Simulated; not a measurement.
## Ga3As3N: geometry relaxation (part 1 of 3)

The run: geometry relaxation of Ga3As3N (slab, 7 atoms in the cell). Method and program: DFT PBEsol, scalar-relativistic, plane waves, PAW, spin-polarised.

The structure derives from an entry of the Crystallography Open Database. The input holds or restrains some coordinates. Forces given for the steps count only the free coordinates. It belongs to a series of runs on one base structure; here: N put at a bridge Ga-Ga site. Figures and captions count atoms from 1; the log counts them from 0 in places.

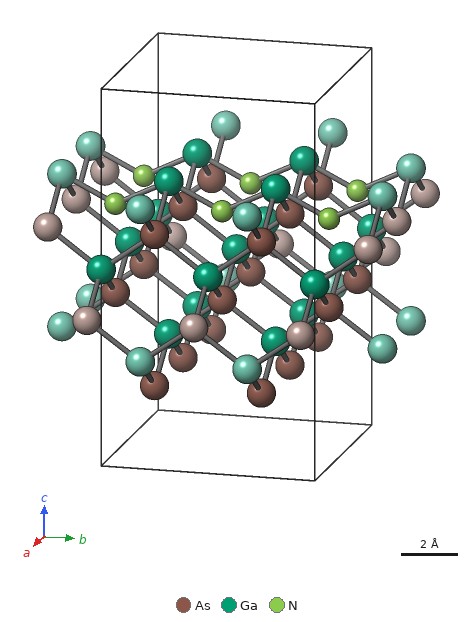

Fig. 1: The structure as given in the input (ball-and-stick view of the 2 × 2 repeat of the cell, with the vacuum cut short, seen slightly off an axis; neighbours outside the cell are drawn fainter). An atom can appear more than once, as a periodic image. Near neighbours in the periodic cell (some may lie outside the picture): As has 2 Ga at 2.45 Å; Ga has 4 As at 2.43 to 2.47 Å; As has 4 Ga at 2.43 to 2.48 Å; Ga has 2 As at 2.48 Å and 2 N at 2.23 Å; N has 2 Ga at 2.23 Å.

## Summary

```tsv
quantity	value
outcome	converged under the restraints of the input
electrons treated	89
free energy	−26043.7517 eV
work function, top face	5.29 eV
work function, bottom face	5.79 eV
Fermi energy	−1.025 eV
gap on the k-point mesh	none (metallic)
net moment of the cell	1.59 μB
integrated absolute moment	1.72 μB
final volume	417.38 Å³
work function (upper face)	5.29 eV
largest force (length of the vector) at the end, held atoms and coordinates included	0.343 eV/Å
hardware	2 threads of Arm Neoverse V1, 24 GiB of memory available, shared host
wall time	15 min (CPU time 30 min)
peak memory	1 GiB
```

## Notes

Warnings of the run: the exchange-correlation potential is rough where the density is thin.

## The input
```yaml
crystal:
  lattice:
    - [4.0010046534, 0.0, 0.0]
    - [0.0, 4.0010046534, 0.0]
    - [0.0, 0.0, 26.072843805]
  atoms:
    - { symbol: As, position: [0.0, 0.5, 0.3260097005] }
    - { symbol: Ga, position: [0.5, 0.5, 0.3802641874] }
    - { symbol: As, position: [0.5, 0.0, 0.4345186742] }
    - { symbol: Ga, position: [0.0, 0.0, 0.4875762979] }
    - { symbol: As, position: [0.0, 0.5, 0.5432930563] }
    - { symbol: Ga, position: [0.5, 0.5, 0.5996530515] }
    - { symbol: "N", position: [0.5, 1.0, 0.5620660507], spin: 3.0 }
basis:
  ecutwfc: 420
kpoints:
  mp_grid: { grid: [7, 7, 1] }
hamiltonian:
  xc: pbesol
scf:
  occupations: { method: gaussian, width: 0.05 }
output:
  forces: true
  eigenvalues: true
  populations: true
  write_density: true
  write_potential: true
  elf: true
  volumetric_format: npy
magnetization:
  spin_polarized: true
relax:
  adjacent_minimum: "off"
  f_tol: 0.03
  max_steps: 70
  constraints: [{ sites: [0, 1, 2] }]
efield:
  axis: 3
  dipole_correction: true
  ramp_width: 0.04
```

Run as:
```bash
dft run input.yaml --threads 2 --pin off --max-ram 5120MiB --backend cpu --events-out ev --progress --plain --runs-dir out
```

## Log
```
Engine: dft, aarch64-unknown-linux-gnu
Pseudopotentials: kind: paw
Pseudopotential: As, paw, valence charge 15, recommended cutoff 420 eV (normal), As.paw
Pseudopotential: Ga, paw, valence charge 13, recommended cutoff 420 eV (normal), Ga.paw
Pseudopotential: N, paw, valence charge 5, recommended cutoff 420 eV (normal), N.paw
Functional definition: PBEsol
  exchange = pbesol_x
  correlation = pbesol_c
Crystal: 7 atoms, lattice volume = 417.375 Å³
Basis set: ecut = 420 eV, 8175 PW (Γ), exchange–correlation on 54×54×360 points (8 copies of the dense FFT grid, shifted against one another)
Bands: 56, of which v1, the nominal top of the filled ones, is band 45 counted from 1 (44 counted from 0)
Symmetry: 4 space group operations
k-points: 16 of 49
Non-local potential: As, projectors of the file, l = 0: 2, l = 1: 2, l = 2: 3, l = 3: 1
Non-local potential: Ga, projectors of the file, l = 0: 2, l = 1: 2, l = 2: 3, l = 3: 1
Non-local potential: N, projectors of the file, l = 0: 2, l = 1: 2, l = 2: 1
PAW form: soft (Blöchl's): semilocal exchange-correlation on the pseudo side does not see the compensation charge
PAW frozen core: As, regenerated for the run's functional, and the local potential with it (the file was generated under x = pbe(κ = 0.804, μ = 0.2195149727645171), c = pbe(β = 0.06672455060314922))
PAW frozen core: Ga, regenerated for the run's functional, and the local potential with it (the file was generated under x = pbe(κ = 0.804, μ = 0.2195149727645171), c = pbe(β = 0.06672455060314922))
PAW frozen core: N, regenerated for the run's functional, and the local potential with it (the file was generated under x = pbe(κ = 0.804, μ = 0.2195149727645171), c = pbe(β = 0.06672455060314922))
PAW one-centre angular grid: As, 590 points (default); XC on 64 Gauss nodes
PAW one-centre angular grid: Ga, 590 points (default); XC on 64 Gauss nodes
PAW one-centre angular grid: N, 110 points (default); XC on 64 Gauss nodes
Initial density: superposition of atomic densities (neutral atoms: chi_scale 0, normalization atom)
Starting moments: Σ|m| = 3 μB on 1 of 7 sites
Initial wavefunctions: pseudopotential atomic-orbital guess
Functional: x = pbesol(κ = 0.804, μ = 0.12345679012345678), c = pbesol(β = 0.046)
SCF iter   1: F=—  HF=-26042.651297 eV  |F-HF|=—  |Δ(HF+E_count)|=         —  Δρ=2.90e-2 (↑1.23e-2 ↓2.90e-2)  dr2=7.65e0  dr2_m=1.02e0  M=1.518 μB ∫|m|=1.788 μB  β_m=0.30  ethr=3.10e-3  p=-0.000 e·Å  D=-2.99e-6 V/Å  ΔV_dip=0.00 eV  dr2_dipole=1.31e-1  V_vac-E_F(+/−)=6.48/6.48 eV  ⟨swp⟩=6.8  Hψ=7434  notcnv=0  defer=18
efield: sawtooth ramp at fractional position 0.9428 (placed from the atoms, in the widest stretch of the axis that holds none; the zero of the levels goes with the place), width 0.0400; the density the first Hamiltonian is built on has a dipole p = -0.000 e·Å; the dipole correction subtracts the counter field D = -2.99e-6 V/Å, which shifts the + side's vacuum level by +0.00 eV against the − side's; the planar-averaged density in the ramp window peaks in size at 4.9e-6 e/Å³
preconditioner: auto → LDOS  [metal: Δε(μ)=0.028 eV  Ē_g=13.637 eV  σ=0.050 eV  W_gap=0.31  n_scr=60 (ndim 8)  ℏωp=14.0 eV  f_vac=0.607  D(μ)=3.00/eV (n_scr^D=8)]
spin=Collinear: LDOS preconditioning applied to the charge; magnetization (m = ρ↑ − ρ↓) channel mixes plain (no charge-response kernel on spin).
SCF iter   2: F=—  HF=-26042.354755 eV  |F-HF|=—  |Δ(HF+E_count)|=   2.97e-1  Δρ=2.21e-2 (↑7.37e-3 ↓2.21e-2)  dr2=4.69e0  dr2_m=5.70e-1  M=1.345 μB ∫|m|=1.574 μB  β_m=0.30  ethr=3.10e-3  p=0.121 e·Å  D=5.23e-2 V/Å  ΔV_dip=-1.36 eV  dr2_dipole=2.76e-1  V_vac-E_F(+/−)=5.10/6.46 eV  ⟨swp⟩=2.4  Hψ=2343  notcnv=0  defer=182  κ⁻¹=1.0e0(r=1)
SCF iter   3: F=—  HF=-26042.430701 eV  |F-HF|=—  |Δ(HF+E_count)|=   7.59e-2  Δρ=1.76e-2 (↑5.07e-3 ↓1.76e-2)  dr2=3.45e0  dr2_m=3.28e-1  M=1.239 μB ∫|m|=1.450 μB  β_m=0.30  ethr=3.10e-3  p=0.124 e·Å  D=5.40e-2 V/Å  ΔV_dip=-1.41 eV  dr2_dipole=2.43e-1  V_vac-E_F(+/−)=4.99/6.39 eV  ⟨swp⟩=1.3  Hψ=1628  notcnv=0  defer=182  κ⁻¹=3.9e-2(r=2)
SCF iter   4: F=—  HF=-26042.463817 eV  |F-HF|=—  |Δ(HF+E_count)|=   3.31e-2  Δρ=1.41e-2 (↑1.41e-2 ↓4.96e-3)  dr2=4.29e0  dr2_m=2.54e-1  M=1.207 μB ∫|m|=1.396 μB  β_m=0.30  ethr=3.10e-3  p=0.105 e·Å  D=4.56e-2 V/Å  ΔV_dip=-1.19 eV  dr2_dipole=1.42e0  V_vac-E_F(+/−)=4.52/5.71 eV  ⟨swp⟩=2.6  Hψ=2361  notcnv=0  defer=189  κ⁻¹=1.1e-3(r=3)
SCF iter   5: F=—  HF=-26042.354415 eV  |F-HF|=—  |Δ(HF+E_count)|=   1.09e-1  Δρ=6.78e-3 (↑6.73e-3 ↓6.78e-3)  dr2=2.72e-1  dr2_m=1.62e-1  M=0.989 μB ∫|m|=1.299 μB  β_m=0.30  ethr=3.10e-3  p=0.173 e·Å  D=7.50e-2 V/Å  ΔV_dip=-1.96 eV  dr2_dipole=1.09e-1  V_vac-E_F(+/−)=4.08/6.04 eV  ⟨swp⟩=2.2  Hψ=2156  notcnv=0  defer=174  κ⁻¹=3.1e-4(r=4)
SCF iter   6: F=—  HF=-26042.402095 eV  |F-HF|=—  |Δ(HF+E_count)|=   4.77e-2  Δρ=6.87e-3 (↑4.76e-3 ↓6.87e-3)  dr2=1.06e-1  dr2_m=1.24e-1  M=0.967 μB ∫|m|=1.191 μB  β_m=0.30  ethr=3.06e-4  p=0.133 e·Å  D=5.79e-2 V/Å  ΔV_dip=-1.51 eV  dr2_dipole=6.80e-3  V_vac-E_F(+/−)=4.44/5.95 eV  ⟨swp⟩=2.6  Hψ=2159  notcnv=0  defer=171  κ⁻¹=3.0e-4(r=5)
SCF iter   7: F=—  HF=-26042.438516 eV  |F-HF|=—  |Δ(HF+E_count)|=   3.64e-2  Δρ=5.90e-3 (↑4.12e-3 ↓5.90e-3)  dr2=5.92e-2  dr2_m=9.35e-2  M=0.893 μB ∫|m|=1.119 μB  β_m=0.30  ethr=1.19e-4  p=0.136 e·Å  D=5.89e-2 V/Å  ΔV_dip=-1.54 eV  dr2_dipole=6.75e-5  V_vac-E_F(+/−)=4.35/5.89 eV  ⟨swp⟩=1.9  Hψ=1787  notcnv=0  defer=171  κ⁻¹=1.0e-4(r=6)
SCF iter   8: F=—  HF=-26042.463691 eV  |F-HF|=—  |Δ(HF+E_count)|=   2.52e-2  Δρ=4.78e-3 (↑4.78e-3 ↓4.32e-3)  dr2=8.38e-3  dr2_m=7.88e-2  M=0.798 μB ∫|m|=1.044 μB  β_m=0.30  ethr=6.66e-5  p=0.138 e·Å  D=6.00e-2 V/Å  ΔV_dip=-1.56 eV  dr2_dipole=1.44e-3  V_vac-E_F(+/−)=4.20/5.77 eV  ⟨swp⟩=1.9  Hψ=1942  notcnv=0  defer=171  κ⁻¹=1.5e-5(r=7)
SCF iter   9: F=—  HF=-26042.488665 eV  |F-HF|=—  |Δ(HF+E_count)|=   2.50e-2  Δρ=4.40e-3 (↑4.40e-3 ↓3.76e-3)  dr2=1.16e-2  dr2_m=6.35e-2  M=0.744 μB ∫|m|=0.975 μB  β_m=0.30  ethr=9.41e-6  p=0.137 e·Å  D=5.93e-2 V/Å  ΔV_dip=-1.54 eV  dr2_dipole=3.36e-3  V_vac-E_F(+/−)=4.18/5.72 eV  ⟨swp⟩=2.0  Hψ=2344  notcnv=0  defer=172  κ⁻¹=3.0e-6(r=8)
SCF iter  10: F=—  HF=-26042.507841 eV  |F-HF|=—  |Δ(HF+E_count)|=   1.92e-2  Δρ=3.84e-3 (↑3.84e-3 ↓3.41e-3)  dr2=6.83e-3  dr2_m=5.03e-2  M=0.702 μB ∫|m|=0.913 μB  β_m=0.30  ethr=9.41e-6  p=0.138 e·Å  D=5.96e-2 V/Å  ΔV_dip=-1.56 eV  dr2_dipole=2.30e-3  V_vac-E_F(+/−)=4.16/5.71 eV  ⟨swp⟩=2.0  Hψ=2058  notcnv=0  defer=172  κ⁻¹=7.4e-7(r=8)
SCF iter  11: F=—  HF=-26042.523129 eV  |F-HF|=—  |Δ(HF+E_count)|=   1.53e-2  Δρ=3.49e-3 (↑3.49e-3 ↓3.11e-3)  dr2=4.86e-3  dr2_m=4.16e-2  M=0.653 μB ∫|m|=0.850 μB  β_m=0.30  ethr=7.68e-6  p=0.139 e·Å  D=6.04e-2 V/Å  ΔV_dip=-1.58 eV  dr2_dipole=1.62e-3  V_vac-E_F(+/−)=4.13/5.71 eV  ⟨swp⟩=2.0  Hψ=2132  notcnv=0  defer=171  κ⁻¹=4.2e-7(r=8)
SCF iter  12: F=—  HF=-26042.535936 eV  |F-HF|=—  |Δ(HF+E_count)|=   1.28e-2  Δρ=3.18e-3 (↑3.18e-3 ↓2.99e-3)  dr2=2.67e-3  dr2_m=3.64e-2  M=0.591 μB ∫|m|=0.782 μB  β_m=0.30  ethr=5.46e-6  p=0.141 e·Å  D=6.11e-2 V/Å  ΔV_dip=-1.59 eV  dr2_dipole=8.80e-4  V_vac-E_F(+/−)=4.13/5.72 eV  ⟨swp⟩=2.0  Hψ=2064  notcnv=0  defer=171  κ⁻¹=1.1e-6(r=8)
SCF iter  13: F=—  HF=-26042.547825 eV  |F-HF|=—  |Δ(HF+E_count)|=   1.19e-2  Δρ=3.20e-3 (↑3.20e-3 ↓2.75e-3)  dr2=1.61e-2  dr2_m=3.36e-2  M=0.519 μB ∫|m|=0.710 μB  β_m=0.99  ethr=3.00e-6  p=0.140 e·Å  D=6.06e-2 V/Å  ΔV_dip=-1.58 eV  dr2_dipole=5.63e-3  V_vac-E_F(+/−)=4.13/5.71 eV  ⟨swp⟩=2.1  Hψ=2305  notcnv=0  defer=170
Mixer restart at iter 13: flushing history
spin-set hold released at iteration 13 (site moments contracting): the magnetisation degrees of freedom join the quasi-Newton model from the next iteration; the mixer history was flushed
SCF iter  14: F=—  HF=-26042.570393 eV  |F-HF|=—  |Δ(HF+E_count)|=   2.26e-2  Δρ=1.77e-3 (↑1.77e-3 ↓1.60e-3)  dr2=1.32e-2  dr2_m=1.04e-2  M=0.416 μB ∫|m|=0.572 μB  β_m=0.52  ethr=3.00e-6  p=0.141 e·Å  D=6.09e-2 V/Å  ΔV_dip=-1.59 eV  dr2_dipole=4.83e-3  V_vac-E_F(+/−)=4.13/5.72 eV  ⟨swp⟩=2.6  Hψ=2689  notcnv=0  defer=170
density mixer auto → msr1: a metal under ldos (density of states about μ 0.98 of a free-electron gas's, 60 screened modes)
SCF iter  15: F=—  HF=-26042.584661 eV  |F-HF|=—  |Δ(HF+E_count)|=   1.43e-2  Δρ=4.59e-4 (↑3.92e-4 ↓4.59e-4)  dr2=2.11e-3  dr2_m=6.15e-4  M=0.350 μB ∫|m|=0.420 μB  β_m=0.71  ethr=3.00e-6  p=0.145 e·Å  D=6.27e-2 V/Å  ΔV_dip=-1.64 eV  dr2_dipole=7.01e-4  V_vac-E_F(+/−)=4.10/5.74 eV  ⟨swp⟩=3.0  Hψ=3057  notcnv=0  defer=170
SCF iter  16: F=—  HF=-26042.589832 eV  |F-HF|=—  |Δ(HF+E_count)|=   5.17e-3  Δρ=4.30e-4 (↑2.28e-4 ↓4.30e-4)  dr2=4.98e-4  dr2_m=3.72e-4  M=0.374 μB ∫|m|=0.428 μB  β_m=0.69  ethr=2.37e-6  p=0.146 e·Å  D=6.32e-2 V/Å  ΔV_dip=-1.65 eV  dr2_dipole=5.26e-5  V_vac-E_F(+/−)=4.10/5.75 eV  ⟨swp⟩=2.1  Hψ=2800  notcnv=0  defer=169
SCF iter  17: F=—  HF=-26042.590412 eV  |F-HF|=—  |Δ(HF+E_count)|=   5.80e-4  Δρ=1.58e-4 (↑1.58e-4 ↓1.51e-4)  dr2=2.82e-5  dr2_m=8.69e-5  M=0.371 μB ∫|m|=0.411 μB  β_m=0.85  ethr=5.60e-7  p=0.147 e·Å  D=6.37e-2 V/Å  ΔV_dip=-1.66 eV  dr2_dipole=6.34e-6  V_vac-E_F(+/−)=4.09/5.75 eV  ⟨swp⟩=2.0  Hψ=2322  notcnv=0  defer=169
SCF iter  18: F=—  HF=-26042.590557 eV  |F-HF|=—  |Δ(HF+E_count)|=   1.45e-4  Δρ=7.07e-5 (↑7.07e-5 ↓5.28e-5)  dr2=1.04e-5  dr2_m=1.07e-5  M=0.369 μB ∫|m|=0.397 μB  β_m=0.79  ethr=2.53e-8  p=0.147 e·Å  D=6.39e-2 V/Å  ΔV_dip=-1.67 eV  dr2_dipole=1.11e-6  V_vac-E_F(+/−)=4.09/5.76 eV  ⟨swp⟩=22.8  Hψ=21931  notcnv=0
SCF iter  19: F=—  HF=-26042.590566 eV  |F-HF|=—  |Δ(HF+E_count)|=   9.59e-6  Δρ=3.98e-5 (↑3.79e-5 ↓3.98e-5)  dr2=3.37e-6  dr2_m=5.07e-6  M=0.371 μB ∫|m|=0.397 μB  β_m=0.83  ethr=1.17e-8  p=0.147 e·Å  D=6.39e-2 V/Å  ΔV_dip=-1.67 eV  dr2_dipole=4.05e-7  V_vac-E_F(+/−)=4.09/5.76 eV  ⟨swp⟩=15.1  Hψ=17309  notcnv=0
SCF iter  20: F=—  HF=-26042.590572 eV  |F-HF|=—  |Δ(HF+E_count)|=   5.68e-6  Δρ=1.53e-5 (↑1.48e-5 ↓1.53e-5)  dr2=5.03e-7  dr2_m=7.44e-7  M=0.374 μB ∫|m|=0.398 μB  β_m=0.78  ethr=3.78e-9  p=0.147 e·Å  D=6.39e-2 V/Å  ΔV_dip=-1.66 eV  dr2_dipole=1.11e-8  V_vac-E_F(+/−)=4.09/5.76 eV  ⟨swp⟩=13.0  Hψ=16082  notcnv=0
SCF iter  21: F=—  HF=-26042.590573 eV  |F-HF|=—  |Δ(HF+E_count)|=   9.19e-7  Δρ=4.84e-6 (↑4.84e-6 ↓4.40e-6)  dr2=1.29e-7  dr2_m=6.44e-8  M=0.375 μB ∫|m|=0.399 μB  β_m=0.89  ethr=5.66e-10  p=0.147 e·Å  D=6.38e-2 V/Å  ΔV_dip=-1.66 eV  dr2_dipole=9.14e-9  V_vac-E_F(+/−)=4.09/5.76 eV  ⟨swp⟩=11.5  Hψ=13303  notcnv=0
SCF iter  22: F=-26042.590573 eV  HF=-26042.590573 eV  |F-HF|=1.30e-8  |Δ(HF+E_count)|=   1.81e-7  Δρ=2.41e-6 (↑2.41e-6 ↓2.22e-6)  dr2=3.65e-8  dr2_m=1.80e-8  M=0.376 μB ∫|m|=0.400 μB  ethr=1.45e-10  p=0.147 e·Å  D=6.38e-2 V/Å  ΔV_dip=-1.66 eV  dr2_dipole=4.92e-10  V_vac-E_F(+/−)=4.09/5.76 eV  ⟨swp⟩=11.8  Hψ=12146  notcnv=0
SCF 1 converged in 22 iterations: F = -26042.590573 eV  dr2 = 3.65e-8
  greatest PAW one-centre occupation: 0.999 electrons in one spin orbital (limit 2), on the As atom at site 4 (counted from 0), in its partial waves of l = 2
relax step   1: F+E_penalty+E_count = -26042.59057312 eV  Δ(F+E_penalty+E_count) = +0.000e0 eV  max|allowed force component| = 9.420e-1 eV/Å  Δτ_max = 0.0000 Å  (22 SCF iters, dr2 threshold 2.25e-5 eV, accepted)
Initial density: handed on by an earlier stage of this run
Starting moments: Σ|m| = 3 μB on 1 of 7 sites; this step starts from the density that it was given
Initial wavefunctions: those handed on with the density
iter 1 solved again at ethr=1.98e-4 eV; its pass at ethr=3.10e-3 eV (dr2=1.76e-1 eV) is discarded
```
